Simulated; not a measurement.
# How the atoms sit in NbRu

NbRu in the trigonal space group R3̄m, with a = 4.418 Å and c = 22.018 Å. This is the relaxed structure, by PBEsol.

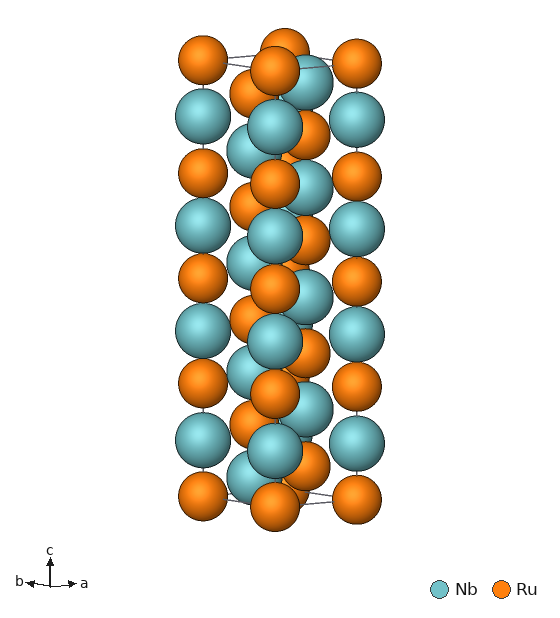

Balls are drawn so that nearest neighbours touch.

Each Nb has eight Ru and six Nb neighbours, 2.63–3.26 Å away. Around each Ru lie eight Nb, at the corners of a distorted cube, 2.63–2.87 Å away.

With 12 formula units in a cell of 372.2 Å³ the density is 10.39 g/cm³.

Cost of the run (cell relaxation, PBEsol, NbRu, 8 atoms, k-mesh 10×10×10, cutoff 420 eV): 54 s of wall time on 4 threads of AMD EPYC 9R14 (Zen 4), shared host.
